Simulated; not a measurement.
# FeBiO₃ seen along its three axes

FeBiO₃ in the trigonal space group R3c; a = 5.544 Å and c = 13.651 Å. This is the relaxed structure, by PBEsol.

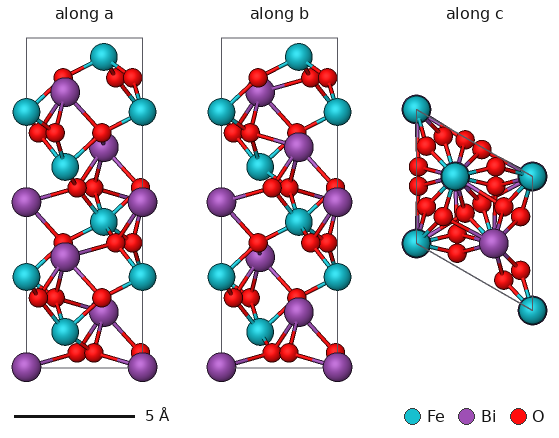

Down c the outline of the cell is a rhombus with angles of 60° and 120°, 5.54 Å on a side. The other two views show the cell's height c = 13.65 Å.

Atoms that lie behind one another merge in such a view: the 42 balls drawn show at 34 places down a, 34 places down b and 24 places down c.

Cost of the run (cell relaxation, PBEsol, spin-polarised, FeBiO3, 10 atoms, k-mesh 6×6×6, cutoff 420 eV): 4.1 min of wall time on 4 threads of Arm Neoverse V1, shared host.
